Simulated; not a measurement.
# CH₃Cl₃GeSe: one molecule under many settings, part 2 of 2

Gaussian basis; the settings change from run to run. The steps go on from the part before.

### 7 revPBE/pcseg-2

Set apart from the defaults: atoms shaken by 0.03 Å.

in.yaml reads:

```yaml
crystal:
  periodic: [false, false, false]
  atoms:
    - {symbol: C, position_ang: [-0.104603, -1.331086, 1.044967]}
    - {symbol: Se, position_ang: [1.463536, -0.609453, 0.146622]}
    - {symbol: Ge, position_ang: [0.273911, 1.069508, -0.944339]}
    - {symbol: Cl, position_ang: [-1.273955, 0.357429, -2.195807]}
    - {symbol: Cl, position_ang: [1.631661, 2.273029, -2.018903]}
    - {symbol: Cl, position_ang: [-0.708648, 2.404987, 0.404959]}
    - {symbol: H, position_ang: [-0.867751, -1.708540, 0.278490]}
    - {symbol: H, position_ang: [-0.518142, -0.515733, 1.668045]}
    - {symbol: H, position_ang: [0.263903, -2.152692, 1.677785]}
basis:
  gaussian: {orbitals: pcseg-2}
hamiltonian: {xc: {name: revPBE}}
output: {forces: true}
```

Started as:

```sh
$ dft run in.yaml --threads 4 --pin off --events-out ev --progress --plain --max-ram 11315MiB
```

What it wrote:

```text
Functional definition: revPBE
  name "revPBE"
  cite "Zhang & Yang, Phys. Rev. Lett. 80, 890 (1998) doi:10.1103/PhysRevLett.80.890"
  cite "Perdew, Burke & Ernzerhof, Phys. Rev. Lett. 77, 3865 (1996) doi:10.1103/PhysRevLett.77.3865"
  parameter kappa = 1.245
  parameter beta = 0.06672455060314922
  exchange = pbe_x(kappa = kappa, mu = beta*pi^2/3)
  correlation = pbe_c(beta = beta)
1868 factors; their error is unknown
mean field evaluation 1: about -160505.6066 eV, gradient 6.2e1 eV
mean field evaluation 2: about -160489.2643 eV, gradient 9.2e1 eV
mean field evaluation 4: about -160513.9179 eV, gradient 7.2e0 eV
mean field evaluation 8: about -160514.0539 eV, gradient 2.3e-1 eV
mean field evaluation 16: about -160513.9898 eV, gradient 5.5e-4 eV
mean field -160513.98976374 eV, -5898.7803235275 hartree, gradient 4.7e-5 eV, S^2 0.000000; 0 other end points of the search recorded, 0 dependent functions left out
the calculation of the forces begins
reference -160513.98982128 eV, -5898.7803256420 hartree; 63, 63 occupied and 197, 197 virtual orbitals, 1868 factors
Total energy: -160513.98982128 eV, -5898.7803256420 hartree
Atom 0 at    -0.104603    -1.331086     1.044967 Å, force    -1.311704    -0.323213    -0.325232 eV/Å
Atom 1 at     1.463536    -0.609453     0.146622 Å, force     0.697896    -0.050320    -0.284540 eV/Å
Atom 2 at     0.273911     1.069508    -0.944339 Å, force     0.322296    -0.097369     0.533858 eV/Å
Atom 3 at    -1.273955     0.357429    -2.195807 Å, force    -0.681817    -0.400119    -0.686637 eV/Å
Atom 4 at     1.631661     2.273029    -2.018903 Å, force     0.665621     0.472660    -0.649715 eV/Å
Atom 5 at    -0.708648     2.404987     0.404959 Å, force    -0.372431     0.401202     0.565204 eV/Å
Atom 6 at    -0.867751    -1.708540     0.278490 Å, force     0.919101     0.396423     1.064029 eV/Å
Atom 7 at    -0.518142    -0.515733     1.668045 Å, force    -0.076410    -0.482296    -0.112794 eV/Å
Atom 8 at     0.263903    -2.152692     1.677785 Å, force    -0.162553     0.083032    -0.104173 eV/Å
Dipole moment:    -0.031375    -0.447280     0.296270 e Å
```

Run time: 4.1 s. Hardware: 4 threads of Arm Neoverse V2, shared host.

Largest force 1.461 eV/Å, dipole 2.58 D.

### 8 CAM-B3LYP/aug-cc-pVDZ

Options: D3(BJ) with three-body dispersion.

in.yaml reads:

```yaml
crystal:
  periodic: [false, false, false]
  atoms:
    - {symbol: C, position_ang: [-0.136810, -1.308909, 1.039339]}
    - {symbol: Se, position_ang: [1.436170, -0.566511, 0.141555]}
    - {symbol: Ge, position_ang: [0.287956, 1.126422, -0.936887]}
    - {symbol: Cl, position_ang: [-1.242357, 0.373013, -2.227767]}
    - {symbol: Cl, position_ang: [1.652905, 2.274478, -2.096603]}
    - {symbol: Cl, position_ang: [-0.709390, 2.428758, 0.436184]}
    - {symbol: H, position_ang: [-0.858012, -1.657574, 0.303904]}
    - {symbol: H, position_ang: [-0.575743, -0.565672, 1.700805]}
    - {symbol: H, position_ang: [0.233781, -2.150404, 1.622369]}
basis:
  gaussian: {orbitals: aug-cc-pVDZ}
hamiltonian: {xc: {name: CAM-B3LYP}, dispersion: d3bjatm}
output: {forces: true}
```

Same command.

What it wrote:

```text
Functional definition: CAM-B3LYP
  name "CAM-B3LYP"
  cite "Yanai, Tew & Handy, Chem. Phys. Lett. 393, 51 (2004) doi:10.1016/j.cplett.2004.06.011"
  cite "Iikura, Tsuneda, Yanai & Hirao, J. Chem. Phys. 115, 3540 (2001) doi:10.1063/1.1383587"
  cite "Becke, Phys. Rev. A 38, 3098 (1988) doi:10.1103/PhysRevA.38.3098"
  cite "Lee, Yang & Parr, Phys. Rev. B 37, 785 (1988) doi:10.1103/PhysRevB.37.785"
  cite "Vosko, Wilk & Nusair, Can. J. Phys. 58, 1200 (1980) doi:10.1139/p80-159"
  parameter alpha = 0.19
  parameter beta = 0.46
  parameter omega = 0.33/bohr
  parameter ac = 0.81
  # Exact exchange under (alpha + beta erf(omega r))/r, Becke's under what is left of 1/r.
  exchange = (1 - alpha - beta)*b88_x + beta*b88_x_sr(omega) + alpha*exact_x + beta*exact_x_lr(omega)
  correlation = (1 - ac)*vwn5_c + ac*lyp_c
2106 factors; integrals over basis functions are off by at most 6.6e-4 eV
761 factors; integrals over basis functions are off by at most 1.4e-5 eV
mean field evaluation 1: about -160527.8520 eV, gradient 4.2e1 eV
mean field evaluation 2: about -160527.5142 eV, gradient 4.2e1 eV
mean field evaluation 4: about -160532.1606 eV, gradient 1.2e0 eV
mean field evaluation 8: about -160532.1904 eV, gradient 3.4e-2 eV
mean field evaluation 16: about -160532.1904 eV, gradient 3.3e-5 eV
mean field -160532.19040866 eV, -5899.4491848915 hartree, gradient 3.3e-5 eV, S^2 0.000000; 0 other end points of the search recorded, 0 dependent functions left out
the calculation of the forces begins
reference -160532.19057607 eV, -5899.4491910438 hartree; 63, 63 occupied and 140, 140 virtual orbitals, 2106 factors
Total energy: -160532.55529364 eV, -5899.4625941670 hartree
Atom 0 at    -0.136810    -1.308909     1.039339 Å, force     0.067331     0.032682    -0.038886 eV/Å
Atom 1 at     1.436170    -0.566511     0.141555 Å, force     0.178440     0.019634    -0.051377 eV/Å
Atom 2 at     0.287956     1.126422    -0.936887 Å, force     0.144243    -0.217450     0.138994 eV/Å
Atom 3 at    -1.242357     0.373013    -2.227767 Å, force    -0.236612    -0.112004    -0.202225 eV/Å
Atom 4 at     1.652905     2.274478    -2.096603 Å, force     0.215100     0.193540    -0.192602 eV/Å
Atom 5 at    -0.709390     2.428758     0.436184 Å, force    -0.154222     0.205663     0.208198 eV/Å
Atom 6 at    -0.858012    -1.657574     0.303904 Å, force    -0.140249    -0.078053    -0.106132 eV/Å
Atom 7 at    -0.575743    -0.565672     1.700805 Å, force    -0.092302     0.106091     0.130767 eV/Å
Atom 8 at     0.233781    -2.150404     1.622369 Å, force     0.018273    -0.150102     0.113263 eV/Å
Dipole moment:    -0.033113    -0.436117     0.345122 e Å
```

It took 11 s on 4 threads of Arm Neoverse V2, shared host; peak memory 1.2 GiB.

Largest force 0.348 eV/Å, dipole 2.68 D.

### 9 RPA/STO-3G

This run has density fitting with cc-pVTZ-jkfit.

in.yaml, as its differences from that of step 8:

```diff
@@ -13,4 +13,4 @@
 basis:
-  gaussian: {orbitals: aug-cc-pVDZ}
-hamiltonian: {xc: {name: CAM-B3LYP}, dispersion: d3bjatm}
-output: {forces: true}
+  gaussian: {orbitals: STO-3G, fitting: {mean_field: cc-pVTZ-jkfit}}
+hamiltonian: {xc: {name: HSE06}}
+correlation: {method: rpa}
```

Launched as before.

What it wrote:

```text
Functional definition: HSE06
  name "HSE06"
  cite "Heyd, Scuseria & Ernzerhof, J. Chem. Phys. 118, 8207 (2003) doi:10.1063/1.1564060"
  cite "Krukau, Vydrov, Izmaylov & Scuseria, J. Chem. Phys. 125, 224106 (2006) doi:10.1063/1.2404663"
  cite "Heyd & Scuseria, J. Chem. Phys. 120, 7274 (2004) doi:10.1063/1.1668634"
  cite "Ernzerhof & Perdew, J. Chem. Phys. 109, 3313 (1998) doi:10.1063/1.476928"
  cite "Perdew, Burke & Ernzerhof, Phys. Rev. Lett. 77, 3865 (1996) doi:10.1103/PhysRevLett.77.3865"
  parent pbe
  parameter a = 0.25
  parameter omega = 0.11/bohr
  # The whole range is PBE's own exchange, as in plane waves. The composition of these papers is wPBEh.
  exchange = pbe_x - a*pbe_x_sr(omega) + a*exact_x_sr(omega)
  correlation = pbe_c
946 factors; integrals over basis functions are off by at most 1.8e-2 eV
946 factors; integrals over basis functions are off by at most 1.8e-7 eV
mean field evaluation 1: about -158697.9504 eV, gradient 3.6e1 eV
mean field evaluation 2: about -158697.9454 eV, gradient 3.6e1 eV
mean field evaluation 4: about -158703.3060 eV, gradient 2.1e0 eV
mean field evaluation 8: about -158703.3279 eV, gradient 5.6e-2 eV
mean field -158703.32795425 eV, -5832.2397293395 hartree, gradient 2.6e-6 eV, S^2 0.000000; 0 other end points of the search recorded, 0 dependent functions left out
34 core orbitals not correlated: weight in the atoms' cores, before any rotation towards them, 0.999 or more for the frozen orbitals, at most 0.000 for the correlated occupied ones
reference -158598.49098317 eV, -5828.3870417131 hartree; 29, 29 occupied and 8, 8 virtual orbitals, 946 factors
Total energy: -158604.79720427 eV, -5828.6187910642 hartree
```

Wall time 1.8 s (4 threads of Arm Neoverse V2, shared host).

### 10 PBE/pcseg-2

This run has atoms shaken by 0.15 Å, D3(BJ) dispersion.

in.yaml reads:

```yaml
crystal:
  periodic: [false, false, false]
  atoms:
    - {symbol: C, position_ang: [0.015598, -0.972068, 1.055286]}
    - {symbol: Se, position_ang: [1.507904, -0.517908, 0.046053]}
    - {symbol: Ge, position_ang: [0.210158, 1.139738, -1.292307]}
    - {symbol: Cl, position_ang: [-1.066650, 0.374023, -2.199431]}
    - {symbol: Cl, position_ang: [1.553715, 2.126716, -2.183901]}
    - {symbol: Cl, position_ang: [-0.651929, 2.327301, 0.389382]}
    - {symbol: H, position_ang: [-0.882553, -1.976472, 0.329058]}
    - {symbol: H, position_ang: [-0.640212, -0.532082, 1.687091]}
    - {symbol: H, position_ang: [0.241126, -2.335861, 1.475981]}
basis:
  gaussian: {orbitals: pcseg-2}
hamiltonian: {xc: {name: PBE}, dispersion: d3bj}
```

The command is unchanged.

What it wrote:

```text
Functional definition: PBE
  name "PBE"
  cite "Perdew, Burke & Ernzerhof, Phys. Rev. Lett. 77, 3865 (1996) doi:10.1103/PhysRevLett.77.3865"
  parent pbe
  parameter kappa = 0.804
  parameter beta = 0.06672455060314922
  exchange = pbe_x(kappa = kappa, mu = beta*pi^2/3)
  correlation = pbe_c(beta = beta)
1868 factors; their error is unknown
mean field evaluation 1: about -160479.5699 eV, gradient 6.5e1 eV
mean field evaluation 2: about -160450.8979 eV, gradient 1.0e2 eV
mean field evaluation 4: about -160489.2833 eV, gradient 7.1e0 eV
mean field evaluation 8: about -160489.3655 eV, gradient 2.9e-1 eV
mean field evaluation 16: about -160489.3007 eV, gradient 4.7e-4 eV
mean field -160489.30069343 eV, -5897.8730169285 hartree, gradient 4.9e-5 eV, S^2 0.000000; 0 other end points of the search recorded, 0 dependent functions left out
reference -160489.30074201 eV, -5897.8730187136 hartree; 63, 63 occupied and 197, 197 virtual orbitals, 1868 factors
Total energy: -160489.70504582 eV, -5897.8878766048 hartree
```

It took 3.5 s on 4 threads of Arm Neoverse V2, shared host.

### 11 The runs in one table

```tsv
level	charge	multiplicity	geometry	functions	energy (eV)	time
B2GP-PLYP/aug-cc-pVTZ	-1	2	relaxed, point charge	383	-160484.882	7.6 min
RPA/cc-pVTZ-DK	0	1	relaxed	260	-161883.849	8.5 s
SVWN5/def2-SVP	1	2	relaxed	147	-160179.865	7 s
SPW92/x2c-TZVPPall	0	1	scaled, point charge	295	-161689.004	4.8 s
PBEsol/cc-pVTZ	0	1	shaken	260	-160350.652	4.4 s
revPBE/pcseg-2	0	1	shaken	260	-160513.990	4.1 s
CAM-B3LYP/aug-cc-pVDZ	0	1	relaxed	203	-160532.555	11 s
RPA/STO-3G	0	1	relaxed	71	-158604.797	1.8 s
PBE/pcseg-2	0	1	shaken	260	-160489.705	3.5 s
```

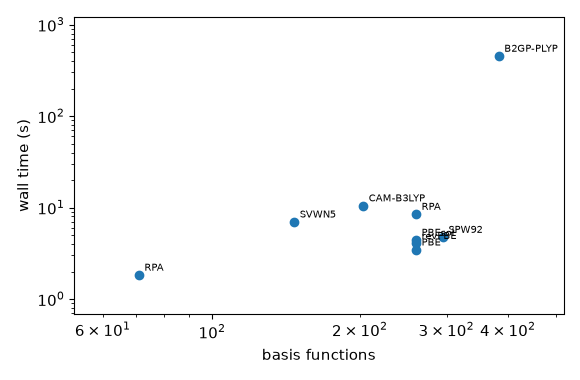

Wall time against the number of basis functions (shared host).

### 12 What came out

The summary covers parts 1 to 2.

| quantity | value |
| --- | --- |
| runs | 9 |
| quickest | RPA/STO-3G, 1.8 s |
| slowest | B2GP-PLYP/aug-cc-pVTZ, 7.6 min |
| spread of total energies, same state and geometry | 3279.1 eV |

**Reading.** B2GP-PLYP/aug-cc-pVTZ took 247 times as long as RPA/STO-3G. The jobs differ in tasks and options as well as level. Total energies at one charge and spin differ by 3279 eV between levels, so only differences within one level mean anything. Some of these runs are scalar-relativistic and others not, which shifts the totals of all-electron atoms past neon by several eV an atom and more; core potentials, where a basis has them, take the core out of the total altogether. At the PBE0-D4/def2-TZVP geometry and in the same state, the sound runs without point charges leave forces up to 0.35 eV/Å (CAM-B3LYP/aug-cc-pVDZ), against 2.5 eV/Å where the atoms were moved.
